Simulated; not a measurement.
## AlAu$_{2}$: single-point calculation

- system: AlAu$_{2}$ (I4/mmm, 3 atoms in the cell)
- method: DFT, r2SCAN, plane waves, PAW, no spin polarisation

The structure derives from a Materials Project entry.

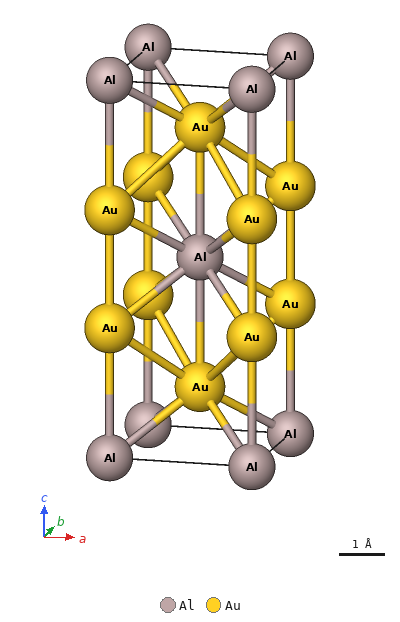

Fig. 1: The structure as given in the input (ball-and-stick view of the cell 2 times as large as that of the calculation, set on its symmetry axes, seen slightly off an axis). An atom can appear more than once, as a periodic image. Near neighbours in the periodic cell (some may lie outside the picture): Al has 10 Au at 2.73 to 3.02 Å; Au has 5 Al at 2.73 to 3.02 Å and 5 Au at 2.75 to 2.88 Å.

Input:
```yaml
crystal:
  lattice:
    - [-1.671514789, 1.671514789, 4.3990760664]
    - [1.671514789, -1.671514789, 4.3990760664]
    - [1.671514789, 1.671514789, -4.3990760664]
  atoms:
    - { symbol: Al, position: [0.0, 0.0, 0.0] }
    - { symbol: Au, position: [0.6562728, 0.6562728, 0.0] }
    - { symbol: Au, position: [0.3437272, 0.3437272, 0.0] }
basis:
  ecutwfc: 500
  ecutrho_ratio: 4
kpoints:
  mp_grid: { grid: [14, 14, 14] }
hamiltonian:
  xc: r2scan
scf:
  occupations: { method: gaussian, width: 0.05 }
  lower_state_search: light
output:
  forces: true
  stress: true
  write_density: true
  write_potential: true
  elf: true
  volumetric_format: npy
```

Hardware: 4 threads of Arm Neoverse V2, 24 GiB of memory available, shared host.

Launched with:
```bash
dft run input.yaml --threads 4 --pin off --max-ram 9216MiB --backend cpu --events-out ev --progress --plain --runs-dir out
```

Output:
```
Engine: dft, aarch64-unknown-linux-gnu
Pseudopotentials: kind: paw
Pseudopotential: Al, paw, valence charge 3, recommended cutoff 500 eV (meta_gga), Al.paw
Pseudopotential: Au, paw, valence charge 19, recommended cutoff 500 eV (meta_gga), Au.paw
Functional definition: r2SCAN
  parameter k0 = 0.174
  parameter k1 = 0.065
  parameter a1 = 4.9479
  exchange = r2scan_x(k0 = k0, k1 = k1, a1 = a1)
  correlation = r2scan_c
Crystal: 3 atoms, lattice volume = 49.163 Å³
Basis set: ecut = 500 eV, 1253 PW (Γ), exchange–correlation on 160×160×160 points (64 copies of the dense FFT grid, shifted against one another)
Bands: 25, of which v1, the nominal top of the filled ones, is band 21 counted from 1 (20 counted from 0)
Symmetry: 16 space group operations
Space group: I4/mmm (ITA 139), of the structure as read, at distance tolerance 3.7e-5 Å
k-points: 244 of 2744
Non-local potential: Al, projectors of the file, l = 0: 2, l = 1: 2, l = 2: 1
Non-local potential: Au, projectors of the file, l = 0: 3, l = 1: 2, l = 2: 2, l = 3: 1
PAW form: soft (Blöchl's): semilocal exchange-correlation on the pseudo side does not see the compensation charge
PAW frozen core: Al, regenerated for the run's functional (the file was generated under x = pbe(κ = 0.804, μ = 0.2195149727645171), c = pbe(β = 0.06672455060314922))
PAW frozen core: Au, regenerated for the run's functional (the file was generated under x = pbe(κ = 0.804, μ = 0.2195149727645171), c = pbe(β = 0.06672455060314922))
PAW one-centre angular grid: Al, 302 points (default); XC on 160 Gauss nodes
PAW one-centre angular grid: Au, 590 points (default); XC on 160 Gauss nodes
Initial density: superposition of atomic densities (neutral atoms: chi_scale 0, normalization atom), corrected by the library's trained network
Initial wavefunctions: pseudopotential atomic-orbital guess
Functional: x = r2scan, c = r2scan; τ floored in thin density (d = 2e-4 eV/Å³)
SCF iter   1: F=—  HF=-26868.351209 eV  |F-HF|=—  |Δ(HF+E_count)|=         —  Δρ=1.46e-2  dr2=1.54e-1  dr2_τ=2.65e-2  ethr=1.77e-3  ⟨swp⟩=5.8  Hψ=24309  notcnv=0
preconditioner: auto → Kerker (q_TF=auto, 2.647 Å⁻¹)  [metal: Δε(μ)=0.017 eV  Ē_g=10.113 eV  σ=0.050 eV  W_gap=0.19  n_scr=10 (ndim 8)  ℏωp=26.5 eV  f_vac=0.000  D(μ)=0.68/eV (n_scr^D=2)]
SCF iter   2: F=—  HF=-26868.347235 eV  |F-HF|=—  |Δ(HF+E_count)|=   3.97e-3  Δρ=5.84e-3  dr2=2.95e-2  dr2_τ=2.63e-3  ethr=3.75e-4  ⟨swp⟩=2.8  Hψ=11629  notcnv=0  defer=111
SCF iter   3: F=—  HF=-26868.342734 eV  |F-HF|=—  |Δ(HF+E_count)|=   4.50e-3  Δρ=2.30e-3  dr2=3.54e-3  dr2_τ=1.16e-4  ethr=7.19e-5  ⟨swp⟩=2.2  Hψ=9391  notcnv=0  defer=111
SCF iter   4: F=—  HF=-26868.342291 eV  |F-HF|=—  |Δ(HF+E_count)|=   4.43e-4  Δρ=6.06e-4  dr2=2.01e-4  dr2_τ=4.45e-6  ethr=8.62e-6  ⟨swp⟩=2.1  Hψ=9184  notcnv=0  defer=111
SCF iter   5: F=—  HF=-26868.342265 eV  |F-HF|=—  |Δ(HF+E_count)|=   2.59e-5  Δρ=1.58e-4  dr2=1.13e-5  dr2_τ=1.35e-6  ethr=4.90e-7  ⟨swp⟩=2.0  Hψ=9027  notcnv=0  defer=111
SCF iter   6: F=—  HF=-26868.342267 eV  |F-HF|=—  |Δ(HF+E_count)|=   1.52e-6  Δρ=2.75e-5  dr2=2.59e-7  dr2_τ=9.36e-9  ethr=2.76e-8  ⟨swp⟩=2.0  Hψ=8972  notcnv=0  defer=111
SCF iter   7: F=-26868.342267 eV  HF=-26868.342267 eV  |F-HF|=1.25e-8  |Δ(HF+E_count)|=   2.23e-7  Δρ=9.43e-6  dr2=5.08e-8  dr2_τ=4.57e-9  ethr=2.44e-10  ⟨swp⟩=10.6  Hψ=41969  notcnv=0
SCF 1 converged in 7 iterations: F = -26868.342267 eV  dr2 = 5.08e-8
  greatest PAW one-centre occupation: 1.003 electrons in one spin orbital (limit 2), on the Au atom at site 2 (counted from 0), in its partial waves of l = 0
```

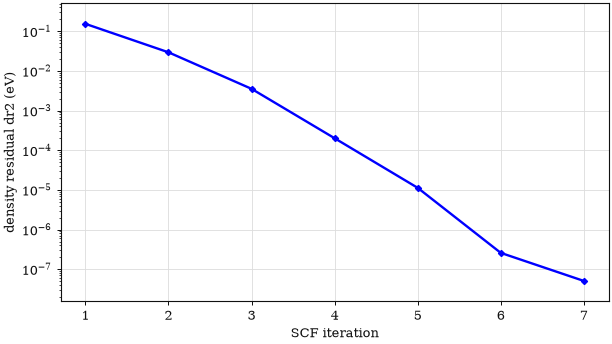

Fig. 2: Convergence of the self-consistent field: density residual dr2 against the SCF iteration. The residual falls at every step.

```
SCF converged after 7 iterations
Free energy (F): -26868.342267 eV
Harris-Foulkes:  -26868.342267 eV  (|F-HF|=1.25e-8)
Internal energy: -26868.341479 eV  (E = F + TS)
E sigma→0 (E₀):  -26868.341873 eV
Entropy (-TS):   -0.000788 eV (-0.263 meV/atom)
Fermi energy:    17.423943 eV
--- Per-component energies (eV) ---
  E_band       = -564.554379
  E_kinetic    = 1234.146029
  E_local      = -4441.274900  (includes V_loc(G=0)·N_el)
  E_nonlocal   = 156.068879
  E_hartree    = 1921.024794
  E_xc         = -474.950882
  E_vxc        = -649.278666  (∫ρ·V_xc dr)
  E_paw        = -19932.929238  (= ΣΔE_a)
  E_vpaw       = -750.558607  (= ΣTr[D̂ρ^β])
  E_aug_tail   = 0.001545  (compensation charges beyond the density's cutoff)
  E_vtau       = 44.277727  (kinetic-family band-sum trace: ∫τ·v_τ [+ j·A + Jᵃ·Aᵃ] dr)
  E_ewald      = -5330.014949
  E_core_change = -0.412755  (= ΣΔE_core)
  E_smearing   = -0.000788  (= −TS)
  E_closure    = 0.000000  (closes the sum)
  Σ components = -26868.342267   (vs F -26868.342267, Δ=0.00e0)
--- Forces (eV/Å), atoms counted from 1 ---
  atom   1  Al    -0.00000000     0.00000000     0.00000000
  atom   2  Au     0.00000000    -0.00000000    -0.00866134
  atom   3  Au     0.00000000     0.00000000     0.00866134
  max |Σ_I F_I| component: 6.94e-18 eV/Å
--- Stress (GPa, compression-positive) ---
       -0.039122       0.000000       0.000000
        0.000000      -0.039122       0.000000
        0.000000       0.000000      -0.005583
  P = ⅓ Tr σ = -0.0279 GPa (-0.279 kbar)
--- Band table (eV; the first three rows and the last of 244) ---
  k-point 0: bands = ["-91.1212", "-91.1076", "-42.0639", "-41.9695", "-41.9695", "-41.9102", "-41.9102", "-41.8876", "5.9228", "10.2494", "10.7556", "11.6971", "11.9681", "12.0289", "12.2116", "12.2116", "12.3370", "12.3370", "13.6432", "16.2866", "18.5102", "23.5509", "23.5509", "24.3978", "24.3978"]
  k-point 1: bands = ["-91.1209", "-91.1078", "-42.0633", "-41.9709", "-41.9688", "-41.9139", "-41.9106", "-41.8867", "6.0890", "10.3532", "10.8129", "11.5452", "11.7116", "11.8131", "12.2964", "12.3309", "12.3782", "12.4701", "13.6374", "16.5838", "18.6029", "22.3698", "22.8076", "23.2290", "24.0896"]
  k-point 2: bands = ["-91.1202", "-91.1083", "-42.0615", "-41.9749", "-41.9664", "-41.9244", "-41.9117", "-41.8848", "6.5717", "10.6531", "10.9730", "11.0722", "11.3949", "11.8171", "12.1288", "12.3270", "12.3519", "12.7908", "13.6631", "17.3517", "18.8861", "20.8981", "21.8017", "21.8271", "23.2525"]
  k-point 243: bands = ["-91.1165", "-91.1123", "-41.9984", "-41.9796", "-41.9796", "-41.9539", "-41.9000", "-41.9000", "7.8666", "8.5344", "10.2832", "10.3610", "11.3634", "11.3634", "12.2161", "12.5087", "13.4039", "13.6891", "13.6891", "14.3681", "20.3328", "20.3328", "24.4854", "24.8355", "25.0581"]
```

File rho_z.tsv:
```
# z_ang	rho[e/angstrom^3]
# format = dft-planar-average/11
# lattice	-1.671514789	1.671514789	4.399076066
# lattice	1.671514789	-1.671514789	4.399076066
# lattice	1.671514789	1.671514789	-4.399076066
# sites	3
# site	13	0.000000000	0.000000000	0.000000000
# site	79	0.000000000	0.000000000	5.773987935
# site	79	0.000000000	0.000000000	3.024164198
0.000000	1.694589e0
0.124849	1.679224e0
0.249699	1.634058e0
0.374548	1.561782e0
0.499398	1.466544e0
0.624247	1.353431e0
0.749096	1.227932e0
0.873946	1.095566e0
0.998795	9.616831e-1
1.123645	8.312580e-1
1.248494	7.086215e-1
1.373343	5.973298e-1
1.498193	5.002677e-1
1.623042	4.196783e-1
1.747892	3.567131e-1
1.872741	3.106643e-1
1.997590	2.787397e-1
2.122440	2.570627e-1
2.247289	2.424441e-1
2.372138	2.335411e-1
2.496988	2.304804e-1
2.621837	2.335411e-1
2.746687	2.424441e-1
2.871536	2.570627e-1
2.996385	2.787397e-1
3.121235	3.106643e-1
3.246084	3.567131e-1
3.370934	4.196783e-1
3.495783	5.002677e-1
3.620632	5.973298e-1
3.745482	7.086215e-1
3.870331	8.312580e-1
3.995181	9.616831e-1
4.120030	1.095566e0
4.244879	1.227932e0
4.369729	1.353431e0
4.494578	1.466544e0
4.619428	1.561782e0
4.744277	1.634058e0
4.869126	1.679224e0
```

File v_z.tsv:
```
# z_ang	v_es[eV]	v_tot[eV]
# format = dft-planar-average/11
# xc	r2scan
# density_cutoff_ev	2000
# datasets	Al=:simpson_from_first_knot:soft:shift=0	Au=:simpson_from_first_knot:soft:shift=0
# lattice	-1.671514789	1.671514789	4.399076066
# lattice	1.671514789	-1.671514789	4.399076066
# lattice	1.671514789	1.671514789	-4.399076066
# sites	3
# site	13	0.000000000	0.000000000	0.000000000
# site	79	0.000000000	0.000000000	5.773987935
# site	79	0.000000000	0.000000000	3.024164198
0.000000	2.439910e0	-1.338086e1
0.124849	2.498549e0	-1.329433e1
0.249699	2.675406e0	-1.302834e1
0.374548	2.973308e0	-1.257209e1
0.499398	3.396875e0	-1.192375e1
0.624247	3.952085e0	-1.108954e1
0.749096	4.645179e0	-1.007104e1
0.873946	5.480731e0	-8.861555e0
0.998795	6.458730e0	-7.461415e0
1.123645	7.570943e0	-5.895121e0
1.248494	8.797153e0	-4.209515e0
1.373343	1.010247e1	-2.457217e0
1.498193	1.143695e1	-6.896439e-1
1.623042	1.273877e1	1.030816e0
1.747892	1.394131e1	2.620283e0
1.872741	1.498385e1	3.989294e0
1.997590	1.582352e1	5.078388e0
2.122440	1.644401e1	5.879356e0
2.247289	1.685575e1	6.420934e0
2.372138	1.708582e1	6.735989e0
2.496988	1.715949e1	6.840313e0
2.621837	1.708582e1	6.735989e0
2.746687	1.685575e1	6.420934e0
2.871536	1.644401e1	5.879356e0
2.996385	1.582352e1	5.078388e0
3.121235	1.498385e1	3.989294e0
3.246084	1.394131e1	2.620283e0
3.370934	1.273877e1	1.030816e0
3.495783	1.143695e1	-6.896439e-1
3.620632	1.010247e1	-2.457217e0
3.745482	8.797153e0	-4.209515e0
3.870331	7.570943e0	-5.895121e0
3.995181	6.458730e0	-7.461415e0
4.120030	5.480731e0	-8.861555e0
4.244879	4.645179e0	-1.007104e1
4.369729	3.952085e0	-1.108954e1
4.494578	3.396875e0	-1.192375e1
4.619428	2.973308e0	-1.257209e1
4.744277	2.675406e0	-1.302834e1
4.869126	2.498549e0	-1.329433e1
```

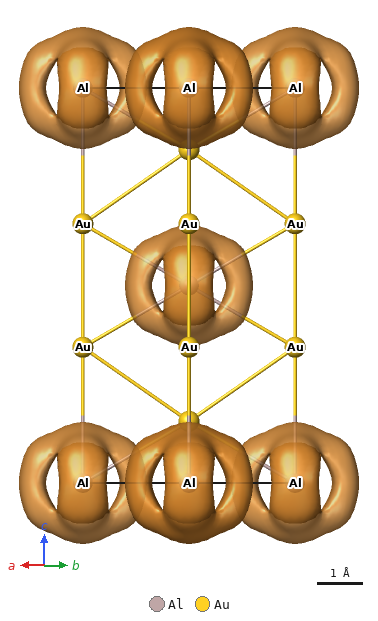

Fig. 3: Isosurface of the ELF at 0.4 (orange), seen along [110]. Core shells and regions of very low density are left out. Sticks mark near contacts. The outline is the cell set on symmetry axes. Values along the shortest contacts: Al–Au (2.73 Å): the ELF is about 0.45 at the midpoint. Au–Au (2.75 Å): the ELF is about 0.25 at the midpoint. Core electrons are frozen (PAW), so the fields are smoothed inside the atomic spheres.

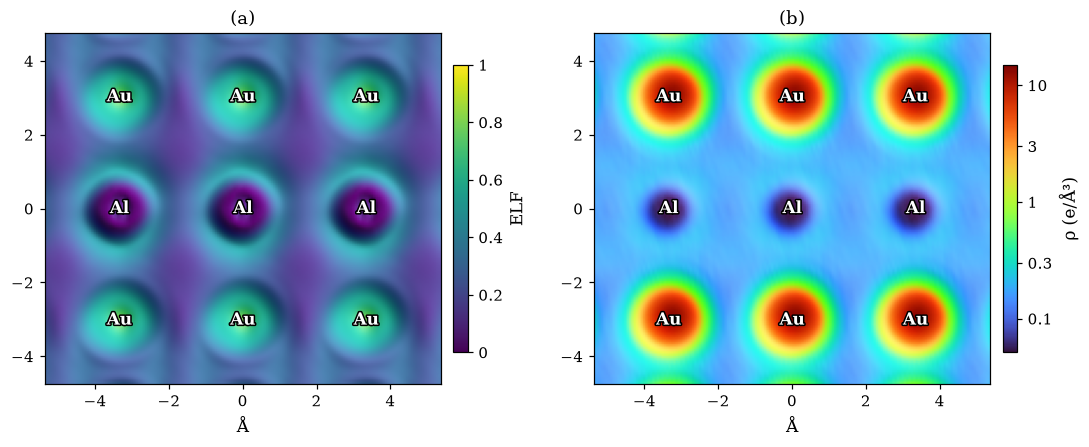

Fig. 4: (a) electron localisation function; (b) valence electron density on the (100) plane of the conventional cell. Al–Au (3.02 Å): ρ is about 0.21 e/Å³ halfway; the ELF is about 0.35 at the midpoint. Away from the nuclei the density in this plane falls to 0.13 e/Å³ at its lowest. The strong features right at Au lie inside the PAW spheres (semicore, d or f shells) and say nothing about bonding.

Summary:

- outcome: converged
- space group (tolerance 0.01 Å): I4/mmm (139)
- electrons treated: 41
- free energy: −26868.3423 eV
- Fermi energy: 17.424 eV
- pressure: −0.03 GPa
- largest force (length of the vector): 0.009 eV/Å
- wall time: 13 s (CPU time 51 s)
- peak memory: 0.83 GiB

Settings chosen away from the usual ones: scf.lower_state_search = "light". Spin–orbit coupling is left out, which matters for Au.
